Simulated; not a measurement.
**Ti3InC (Pm-3m): test of the smearing width**

Wanted for Ti3InC (Pm-3m): a test of the smearing width.

Program: an electronic-structure code, driven from Python. Level of theory: DFT PBE, plane waves, PAW. These are calculated values, not measurements.

## Step 1: The system

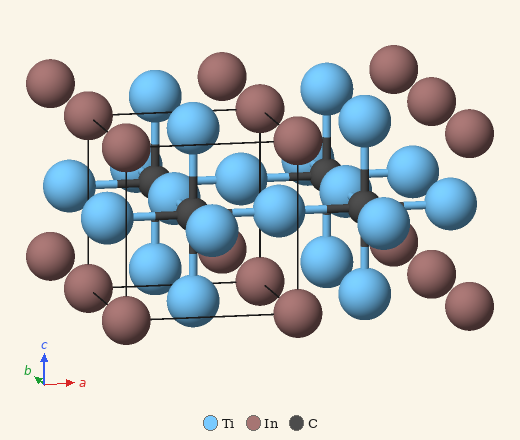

The starting structure, viewed slightly off an axis; titanium blue, indium brown, carbon dark grey. 2×2×1 cells are drawn. Atoms on cell faces are repeated.

No structure file is read: the coordinates are typed or built in the script.

## Step 2: The script

File smear_ti3inc.py:

```python
"""Smearing width test for Ti3InC."""

import dft

lattice = dft.Lattice.of(
    (4.235561, 0.0, 0.0),
    (0.0, 4.235561, 0.0),
    (0.0, 0.0, 4.235561),
)
sites = [
    ("Ti", (0.5, 0.5, 0.0)),
    ("Ti", (0.5, 0.0, 0.5)),
    ("Ti", (0.0, 0.5, 0.5)),
    ("In", (0.0, 0.0, 0.0)),
    ("C", (0.5, 0.5, 0.5)),
]
structure = dft.Crystal(lattice=lattice)
for symbol, position in sites:
    structure = structure.atom(symbol, position)

job = (
    structure.calculation()
    .pseudopotentials("paw")
    .kpoints(6)
    .functional("pbe")
    .stress()
)

rows = []
for value in [0.3, 0.2, 0.1, 0.05]:
    report = job.occupations("fermi_dirac", width=value).run(threads=1).report
    rows.append((value, report["free_energy_ev"] / len(report["lattice"]["sites"]), report["n_iterations"], sum(report["stress_gpa"][i][i] for i in range(3)) / 3, report["n_kpoints"]))

print("  width (eV)   F/atom (eV)    iterations       P (GPa)      k-points")
for row in rows:
    print(f"{str(row[0]):>12s}  {row[1]:12.5f}  {row[2]:12d}  {row[3]:12.3f}  {row[4]:12d}")

# the last row is the reference
for row in rows[:-1]:
    shift = 1000 * (row[1] - rows[-1][1])
    print(f"{row[0]}: {shift:+.2f} meV/atom" + ("  (within 5 meV)" if abs(shift) < 5 else ""))
```

## Step 3: The input behind the calls

The engine receives this input (first run):

```yaml
crystal:
  lattice:
    - [4.235561, 0.0, 0.0]
    - [0.0, 4.235561, 0.0]
    - [0.0, 0.0, 4.235561]
  atoms:
    - { symbol: Ti, position: [0.5, 0.5, 0.0] }
    - { symbol: Ti, position: [0.5, 0.0, 0.5] }
    - { symbol: Ti, position: [0.0, 0.5, 0.5] }
    - { symbol: In, position: [0.0, 0.0, 0.0] }
    - { symbol: C, position: [0.5, 0.5, 0.5] }
kpoints:
  mp_grid:
    grid: [6, 6, 6]
hamiltonian:
  xc: pbe
  pseudopotentials:
    kind: paw
scf:
  occupations:
    method: fermi_dirac
    width: 0.3
output:
  stress: true
```

## Step 4: The run

The run is started by

```bash
python smear_ti3inc.py
```

The log of the run:

```text
DeckWarning: basis.ecutwfc = 420 eV, auto-derived from the records' recommended cutoffs: set by Ti (normal level)
  width (eV)   F/atom (eV)    iterations       P (GPa)      k-points
         0.3   -2670.22976             6         2.781            20
         0.2   -2670.16613             6         1.858            20
         0.1   -2670.12908             6         1.269            20
        0.05   -2670.12049             6         1.147            20
0.3: -109.28 meV/atom
0.2: -45.64 meV/atom
0.1: -8.60 meV/atom
```

(Warnings from the package without file and line.)

Wall time 7.8 s (1 thread, shared host).

## Step 5: What changed from run to run

The engine's inputs for the other runs:

Run 2, against run 1:

```diff
@@ -22 +22 @@
-    width: 0.3
+    width: 0.2
```

Run 3, against run 1:

```diff
@@ -22 +22 @@
-    width: 0.3
+    width: 0.1
```

Run 4, against run 1:

```diff
@@ -22 +22 @@
-    width: 0.3
+    width: 0.05
```

Lines on the test bed's own set-up are left out of the output.

## Step 6: Run by run

From the records of these 4 runs:

| run | width (eV) | energy from run 4 (meV/atom) | the same at zero width (meV/atom) | pressure (GPa) | SCF cycles | CPU time (s) |
| --- | --- | --- | --- | --- | --- | --- |
| 1 | 0.3 | -109.28 | 2.86 | 2.78 | 6 | 1.6 |
| 2 | 0.2 | -45.64 | 2.13 | 1.86 | 6 | 2.1 |
| 3 | 0.1 | -8.60 | 0.37 | 1.27 | 6 | 1.6 |
| 4 | 0.05 | 0.00 | 0.00 | 1.15 | 6 | 1.7 |

Energies are free energies F = E - TS of the smeared occupations. 

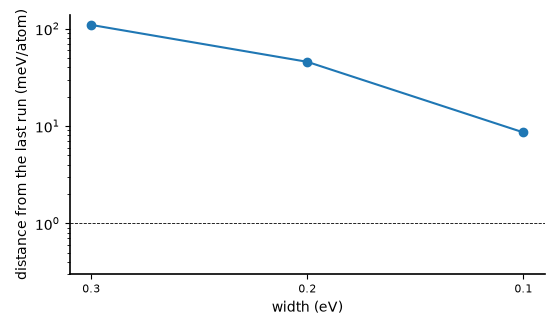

How far each run lies from the last one; the dashed line marks 1 meV/atom.

## Step 7: Outcome

| quantity | value |
| --- | --- |
| runs compared | 4 |
| last run but one, from the last | -8.60 meV/atom |
| within 5 meV/atom of the last run from | no earlier run |

**Reading.** Going from 0.05 to 0.3 eV changes F by -109.3 meV an atom. With this scheme F falls roughly as the square of the width; the report's estimate for zero width (energy_sigma0_ev) moves by only +2.9 meV. The pressure moves from 1.15 to 2.78 GPa. For a metal this k-point mesh is coarse: on a finer one energies can move by several to tens of meV an atom and pressures by half a GPa or more, differences at one mesh by less. A Fermi-Dirac width this large means warm electrons, whose thermal share enters the free energy. The narrowest width needs the finest mesh, so the last row is no converged reference. Pressure is positive in compression. The structure comes from a database of computed cells and needn't be a stable or known phase.
